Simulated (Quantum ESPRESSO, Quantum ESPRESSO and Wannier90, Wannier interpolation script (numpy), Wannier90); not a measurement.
# Ti: Hall response under strain

Aim: follow the Hall conductivities of Ti as the cell is strained.

Calculated with Quantum ESPRESSO and Wannier90; PBE, plane waves, spinors with spin–orbit coupling; Wannier interpolation.

## 1. Set-up

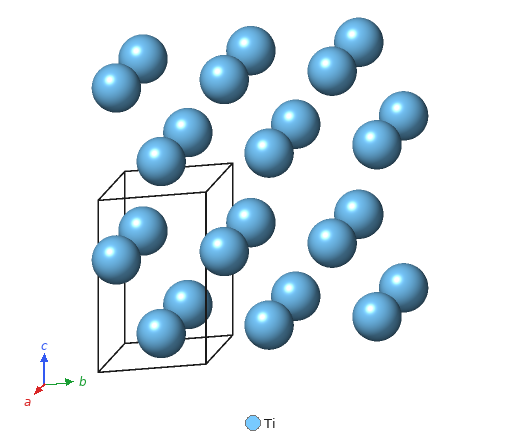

The starting structure, seen slightly off an axis (titanium blue). 2×3×2 cells are drawn.

The cell is taken from the Crystallography Open Database. 

## 2. Self-consistent run, Quantum ESPRESSO

A spin Hall current needs spin–orbit coupling here, so the states are spinors from the start. The run fixes the density and the energy scale for the windows of the Wannier step.

The input, scf.in:

```
&control
  calculation = 'scf', prefix = 'w', outdir = './tmp', pseudo_dir = './pseudo'
/
&system
  ibrav = 0, nat = 2, ntyp = 1
  ecutwfc = 71
  occupations = 'smearing', smearing = 'fd', degauss = 0.003675
  nbnd = 55
  noncolin = .true., lspinorb = .true.
/
&electrons
  conv_thr = 1e-09, mixing_beta = 0.4, mixing_mode = 'plain', electron_maxstep = 100
/
CELL_PARAMETERS angstrom
 2.95000000 0.00000000 0.00000000
 -1.47500000 2.55477494 0.00000000
 0.00000000 0.00000000 4.68000000
ATOMIC_SPECIES
 Ti 1.0 Ti.upf
ATOMIC_POSITIONS crystal
 Ti 0.33333333 0.66666667 0.25000000
 Ti 0.66666667 0.33333333 0.75000000
K_POINTS automatic
 8 8 5 0 0 0
```

Started as:

```
OMP_NUM_THREADS=1 mpirun -n 4 pw.x -nk 4 -in scf.in > scf.out
```

Output:

```text
[excerpt: banner, timings and solver notes left out]
Program PWSCF v.7.5 starts
     bravais-lattice index     =            0
     lattice parameter (alat)  =       5.5747  a.u.
     unit-cell volume          =     238.0220 (a.u.)^3
     number of atoms/cell      =            2
     number of atomic types    =            1
     number of electrons       =        24.00
     number of Kohn-Sham states=           55
[...]
Called by electrons:
     Called by c_bands:
     Called by *egterg:
     Called by h_psi:
                                        0.00s GPU  (     269 calls)
     General routines
     Parallel routines
=------------------------------------------------------------------------------=
   JOB DONE.
=------------------------------------------------------------------------------=
=------------------------------------------------------------------------------=
   JOB DONE.
=------------------------------------------------------------------------------=
[key lines of the parts left out:]
!    total energy              =    -237.39483785 Ry
the Fermi energy is    13.1795 ev
convergence has been achieved in   8 iterations
```

Elapsed: 14 s, on 4 MPI ranks of Intel Xeon 6975P-C (Granite Rapids), shared host.

Numbers from this step:

```
Fermi energy : 13.18 eV
```

The run, held to time reversal, converged; its Fermi energy lies at 13.18 eV on this program's zero.

## 3. States on the Wannier mesh

This interface needs every point of a uniform mesh, without symmetry, and many empty states for the outer window.

The input, nscf.in:

```
&control
  calculation = 'nscf', prefix = 'w', outdir = './tmp', pseudo_dir = './pseudo', verbosity = 'low'
/
&system
  ibrav = 0, nat = 2, ntyp = 1
  ecutwfc = 71
  occupations = 'smearing', smearing = 'fd', degauss = 0.003675
  nbnd = 90
  noncolin = .true., lspinorb = .true.
  nosym = .true., noinv = .true.
/
&electrons
  conv_thr = 1e-09, mixing_beta = 0.4, mixing_mode = 'plain', electron_maxstep = 100, diago_full_acc = .true.
/
CELL_PARAMETERS angstrom
 2.95000000 0.00000000 0.00000000
 -1.47500000 2.55477494 0.00000000
 0.00000000 0.00000000 4.68000000
ATOMIC_SPECIES
 Ti 1.0 Ti.upf
ATOMIC_POSITIONS crystal
 Ti 0.33333333 0.66666667 0.25000000
 Ti 0.66666667 0.33333333 0.75000000
K_POINTS crystal
75
 0.0000000000 0.0000000000 0.0000000000 0.01333333
 0.0000000000 0.0000000000 0.3333333333 0.01333333
 0.0000000000 0.0000000000 0.6666666667 0.01333333
 ... (the rest of the uniform mesh)
```

Started as:

```
OMP_NUM_THREADS=1 mpirun -n 4 pw.x -nk 4 -in nscf.in > nscf.out
```

Output:

```text
[excerpt: banner, timings and solver notes left out]
[banner, memory and clock lines left out]
     bravais-lattice index     =            0
     lattice parameter (alat)  =       5.5747  a.u.
     unit-cell volume          =     238.0220 (a.u.)^3
     number of atoms/cell      =            2
     number of atomic types    =            1
     number of electrons       =        24.00
     number of Kohn-Sham states=           90
     kinetic-energy cutoff     =      71.0000  Ry
     charge density cutoff     =     284.0000  Ry
[...]
34.4347  34.4347  36.0027  36.0027  37.3018  37.3018  37.3334  37.3334
    41.3876  41.3876  42.5041  42.5041  42.8866  42.8866  43.1353  43.1353
    45.0182  45.0182  47.7435  47.7435  48.0707  48.0707  49.9076  49.9076
    50.1247  50.1247  51.6077  51.6077  52.7668  52.7668  52.8111  52.8111
    53.9280  53.9280
     the Fermi energy is    13.1569 ev
     (compare with:    13.1795 eV, computed in scf)
     XML data file, pseudopotentials, collected wavefunctions
                                        0.00s GPU  (     692 calls)
                                        0.00s GPU  (     692 calls)
```

The job ended after 51 s (4 MPI ranks; 3.4 min of CPU time).

## 4. Overlaps, projections and spin matrices

Overlaps between neighbouring points give spreads and the position operator; the spin matrices serve the spin current.

The input, pw2wan.in:

```
&inputpp
  outdir = './tmp', prefix = 'w', seedname = 'w'
  write_mmn = .true., write_amn = .true., write_spn = .true., spn_formatted = .true.
/
```

Started as:

```
OMP_NUM_THREADS=1 mpirun -n 4 pw2wannier90.x -in pw2wan.in > pw2wannier90.out
```

Output:

```text
[excerpt: banner, timings and solver notes left out]
[banner, memory and clock lines left out]
     Reading nscf_save data
     ./tmp/w.save/
     IMPORTANT: XC functional enforced from input :
     Exchange-correlation= PBE
                           (   1   4   3   4   0   0   0)
     Any further DFT definition will be discarded
     Please, verify this is what you really want
     Reading collected, re-writing distributed wavefunctions
      Spin CASE ( non-collinear )
  Wannier mode is: standalone
  -----------------
  *** Reading nnkp
  -----------------
[...]
-0.000005    0.577353    0.396610  1  1  1    1.000000
[... cut ...]
  *** Compute  A projections
  Number of local k points =       75
  AMN calculated
  ---------------
  *** Compute  M
  ---------------
  Number of local k points =       75
  MMN calculated
  ------------------
  *** Compute  Spin
  ------------------
  Number of local k points =       75
  SPIN calculated
  *** Orbital terms are not computed
  *** SHC terms are not computed
  ----------------
  *** Write bands
  ----------------
  *** Plot info is not printed
  *** Parity info is not printed
  ------------
  *** Stop pp
  ------------
     Internal routines:
     Internal routines:
```

It took 16 s on 4 MPI ranks; 63 s of CPU time.

## 5. Wannier90

The subspace is chosen for smoothness across the zone with the frozen states kept; with no localisation steps the functions are the projections of the trial orbitals on that subspace.

The input, w.win:

```
num_wann = 36
num_bands = 74
exclude_bands = 1-16
dis_win_max = 50.72
dis_froz_max = 16.18
dis_num_iter = 100
dis_conv_tol = 1e-7
dis_mix_ratio = 0.8
num_iter = 0
conv_tol = 1e-6
conv_window = 4
num_print_cycles = 50
guiding_centres = true
spinors = true
spn_formatted = true
write_u_matrices = true
begin projections
f=0.333333,0.666667,0.250000:s;p;d
f=0.666667,0.333333,0.750000:s;p;d
end projections
begin unit_cell_cart
ang
 2.95000000 0.00000000 0.00000000
 -1.47500000 2.55477494 0.00000000
 0.00000000 0.00000000 4.68000000
end unit_cell_cart
begin atoms_frac
Ti 0.33333333 0.66666667 0.25000000
Ti 0.66666667 0.33333333 0.75000000
end atoms_frac
mp_grid = 5 5 3
begin kpoints
 0.0000000000 0.0000000000 0.0000000000
 0.0000000000 0.0000000000 0.3333333333
 0.0000000000 0.0000000000 0.6666666667
 ... (the rest of the uniform mesh)
end kpoints
```

Started as:

```
OMP_NUM_THREADS=1 mpirun -n 4 wannier90.x w > wannier90.out
```

Output:

```text
[excerpt: banners, tables of k-points and intermediate centres left out]
                                    SYSTEM
                                    ------
                              Lattice Vectors (Ang)
                    a_1     2.950000   0.000000   0.000000
                    a_2    -1.475000   2.554775   0.000000
                    a_3     0.000000   0.000000   4.680000
                   Unit Cell Volume:      35.27122  (Ang^3)
                        Reciprocal-Space Vectors (Ang^-1)
                    b_1     2.129893   1.229694  -0.000000
[...]
 All done: wannier90 exiting
```

This step gave:

- gauge-invariant spread: 29.65 Å²
- diagonal spread: 0.01922 Å²
- off-diagonal spread: 21.34 Å²
- total spread: 51.01 Å²

Interpolated by postw90 (geninterp) along a path through the zone, the model misses the run's bands near the Fermi energy by 16 meV r.m.s. (120 meV at most).

## 6. Sums over the zone

Now the model is summed over the zone. Several meshes show the convergence; the finer ones use the symmetry of the state to skip equivalent points.

A script takes Wannier90's subspace and gauge as they are, with no iterations of its own, and reads the exact spin matrices. Pairs of states closer than 0.02 eV are damped in the spin and orbital sums (the key broadening serves the optics alone). Meshes are rounded to multiples of the Wannier mesh, and the results are averaged over the point group, which imposes its zeros and equalities. The key l_leaves_out drops the listed p shells from the orbital operator. 

The input, berry.in:

```
seed = w
model = wannier90
reduce_mesh = true
fermi_energy = 13.17951
temperature = 300
threads = 4
electrons = 8
meshes = 25 25 15  55 55 33  80 80 48
outer_window = 6.82 50.72
frozen_window = 6.82 16.18
l_leaves_out = 2 5  # p shells of the metals
broadening = 0.1
```

Started as:

```
python berry.py berry.in
```

Output:

```text
Wannier interpolation of Berry-phase quantities

 bands 74, functions 36, k-points 75 (5 5 3), neighbours 8
 states in the outer window: 64 to 72; frozen: 14 to 20
 subspace: Omega_I = 29.6505 A^2 [...]; least singular value of the projections 1.41e-01; [...]; share on the trial orbitals 0.9935
 total spread 51.0142 A^2
   n      centre (A)                     spread (A^2)
   1    0.0000    1.7032    1.1700     2.1262
   2    0.0000    1.7032    1.1700     2.1262
   3    0.0000    1.7032    1.1700     2.2639
   4    0.0000    1.7032    1.1700     2.2639
   5    0.0000    1.7179    1.1700     2.1712
   6    0.0000    1.7179    1.1700     2.1712
[...]
sums are averaged over 48 operations of the point group (24 with time reversal)
 Fermi level of the model for 8 electrons at 300 K: 13.1913 eV (+12 meV from the typed one)
 model ready after 4 s

 anomalous Hall conductivity at the Fermi level (S/cm)
   mesh            T = 0: yz          zx          xy    |  T: yz          zx          xy       seconds   points summed
   25   25   15          0.0         0.0         0.0  |         0.0         0.0         0.0       5.3      9375
   55   55   33          0.0         0.0         0.0  |         0.0         0.0         0.0       4.2      7200
   80   80   48          0.0         0.0         0.0  |         0.0         0.0         0.0      12.0     20250
 mesh 25 25 15: spin Hall z:xy x:yz y:zx     -28.2     -19.5     -15.2; orbital    2732.4    4873.6    4277.3; Nernst   0.000   0.000   0.000
 mesh 55 55 33: spin Hall z:xy x:yz y:zx     -30.4     -19.5     -15.2; orbital    2727.2    4872.4    4293.6; Nernst   0.000   0.000   0.000
 mesh 80 80 48: spin Hall z:xy x:yz y:zx     -32.0     -20.5     -15.3; orbital    2722.3    4871.4    4304.9; Nernst   0.000   0.000   0.000
 largest part removed by the averaging on the shifted mesh 25 25 15 (noise of model and mesh): ahc 0, shc 0, ohc 8

 at the Fermi level, T = 300 K: states below 8.000, density of states 1.925 /eV a cell
[...]
plasma energies xx yy zz (eV):    3.741    3.741    3.745
[...]
spin Hall conductivity ((hbar/e) S/cm); rows current, columns field
   x         0.0        0.0        0.0
             0.0        0.0      -20.5
             0.0       15.3        0.0
   y         0.0        0.0       20.5
             0.0        0.0        0.0
           -15.3        0.0        0.0
   z         0.0      -32.0        0.0
            32.0        0.0        0.0
             0.0        0.0        0.0
 orbital (atom-centred) Hall conductivity ((hbar/e) S/cm); rows current, columns field
   x         0.0        0.0        0.0
             0.0        0.0     4871.4
             0.0    -4304.9        0.0
   y         0.0        0.0    -4871.4
             0.0        0.0        0.0
          4304.9        0.0        0.0
   z         0.0     2722.3        0.0
         -2722.3        0.0        0.0
             0.0        0.0        0.0
[...]
done after 26 s
```

Run time: 26 s. Hardware: 4 threads; peak memory 0.42 GiB.

The model follows the run's bands within 1.5 eV of the Fermi energy to 16 meV r.m.s. and 120 meV at worst, inside the 50 and 400 meV that were set as limits.

On the meshes from coarse to fine the spin Hall component z:xy at 300 K reads -28, -30 and -32 (hbar/e) S/cm. The last step changes it by about 5 %, in the same direction as the step before and not much less, so it is still drifting.

T = 300 K, mesh [80, 80, 48]. The spin Hall conductivity by shift of the Fermi energy, zero at the neutral filling; values in (hbar/e) S/cm:

| shift of the Fermi energy (eV) | z:xy | x:yz | y:zx |
| --- | --- | --- | --- |
| -1.4 | 164 | 73.5 | 73.1 |
| -1.2 | 117 | 41.2 | 41.6 |
| -1.0 | -10.7 | 51.5 | 51.3 |
| -0.8 | 12.7 | 7.5 | 6.4 |
| -0.6 | 19.1 | -1.20 | -2.80 |
| -0.4 | -8.5 | -2 | -2 |
| -0.2 | -99.6 | -10.3 | -10.9 |
| 0.0 | -32.0 | -20.5 | -15.3 |
| 0.2 | 121 | -40.5 | -30.4 |
| 0.4 | -23.9 | -88 | -87.4 |
| 0.6 | -329 | -190 | -200 |
| 0.8 | -139 | -393 | -399 |
| 1.0 | -44.6 | -114 | -140 |
| 1.2 | -196 | -147 | -162 |
| 1.4 | -75.7 | -268 | -264 |

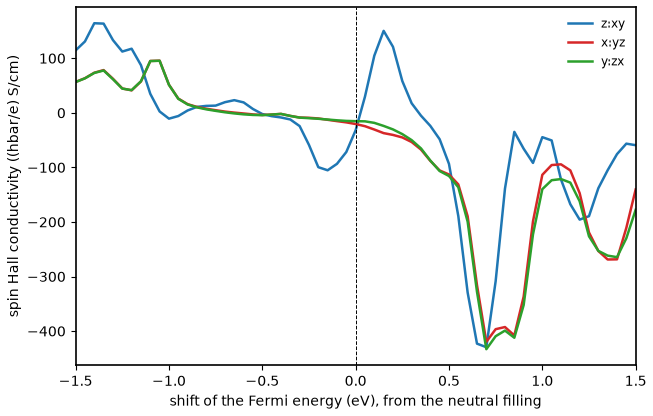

Spin Hall conductivity, plotted against shift of the Fermi energy.

## 7. The state with spin–orbit coupling, Quantum ESPRESSO

The cell is changed (axial strain -0.040, counted from the unstrained cell), and the chain is run anew.

The cell differs from the one that the last finished run ended in (a 2.950 → 3.011 Å, b 2.950 → 3.011 Å, c 4.680 → 4.493 Å).

Changes to scf.in since step 2:

```diff
@@ -14,5 +14,5 @@
 CELL_PARAMETERS angstrom
- 2.95000000 0.00000000 0.00000000
- -1.47500000 2.55477494 0.00000000
- 0.00000000 0.00000000 4.68000000
+ 3.01083114 0.00000000 0.00000000
+ -1.50541557 2.60745626 0.00000000
+ 0.00000000 0.00000000 4.49280000
 ATOMIC_SPECIES
```

Started as:

```
OMP_NUM_THREADS=1 mpirun -n 4 pw.x -nk 4 -in scf.in > scf.out
```

Output:

```text
[excerpt: banner, timings and solver notes left out]
[banner, memory and clock lines left out]
     bravais-lattice index     =            0
     lattice parameter (alat)  =       5.6896  a.u.
     unit-cell volume          =     238.0220 (a.u.)^3
     number of atoms/cell      =            2
     number of atomic types    =            1
     number of electrons       =        24.00
     number of Kohn-Sham states=           55
[...]
The total energy is F=E-TS. E is the sum of the following terms:
     one-electron contribution =     -82.52356971 Ry
     hartree contribution      =      48.92947409 Ry
     xc contribution           =     -34.87348137 Ry
     ewald contribution        =    -168.92395031 Ry
     convergence has been achieved in   8 iterations
     XML data file, charge density, pseudopotentials, collected wavefunctions
                                        0.00s GPU  (     283 calls)
                                        0.00s GPU  (     283 calls)
[key lines of the parts left out:]
!    total energy              =    -237.39270786 Ry
the Fermi energy is    13.1960 ev
```

Elapsed: 15 s, on 4 MPI ranks.

This step gave:

| Quantity | Value |
| --- | --- |
| Fermi energy | 13.20 eV |

The run, held to time reversal, converged; its Fermi energy lies at 13.20 eV on this program's zero.

## 8. Wannier90

Wannier90 is run for this member, with no localisation steps.

Changes to w.win since step 5:

```diff
@@ -3,4 +3,4 @@
 exclude_bands = 1-16
-dis_win_max = 50.72
-dis_froz_max = 16.18
+dis_win_max = 51.24
+dis_froz_max = 16.2
 dis_num_iter = 100
@@ -22,5 +22,5 @@
 ang
- 2.95000000 0.00000000 0.00000000
- -1.47500000 2.55477494 0.00000000
- 0.00000000 0.00000000 4.68000000
+ 3.01083114 0.00000000 0.00000000
+ -1.50541557 2.60745626 0.00000000
+ 0.00000000 0.00000000 4.49280000
 end unit_cell_cart
```

Started as:

```
OMP_NUM_THREADS=1 mpirun -n 4 wannier90.x w > wannier90.out
```

Output:

```text
[excerpt: banners, tables of k-points and intermediate centres left out]
                                    SYSTEM
                                    ------
                              Lattice Vectors (Ang)
                    a_1     3.010831   0.000000   0.000000
                    a_2    -1.505416   2.607456   0.000000
                    a_3     0.000000   0.000000   4.492800
                   Unit Cell Volume:      35.27122  (Ang^3)
                        Reciprocal-Space Vectors (Ang^-1)
                    b_1     2.086861   1.204850  -0.000000
[...]
 All done: wannier90 exiting
```

Numbers from this step:

- gauge-invariant spread: 29.46 Å²
- diagonal spread: 0.02856 Å²
- off-diagonal spread: 21.02 Å²
- total spread: 50.51 Å²

Interpolated by postw90 (geninterp) along a path through the zone, the model misses the run's bands near the Fermi energy by 17 meV r.m.s. (144 meV at most).

(Continued in part 2 of 2.)

[Logs and program files are shortened in this print: banners, set-up blocks, solver, clock and traceback lines can be left out without a mark of their own.]

[Logs are printed without paths, hosts, clocks, repeated set-up lines and the standing remarks that a program may print on its own settings, such as how far it seeks lower states.]

[Hosts, paths, dates, database ids (printed as entryN), source tags and the programs' standing remarks are cut or masked in the printed files.]

[Where a cell is said to come from a database of computed structures, the database is the Materials Project.]

[Lattice constants of own cells that a recipe calls measured were typed without a cited source.]
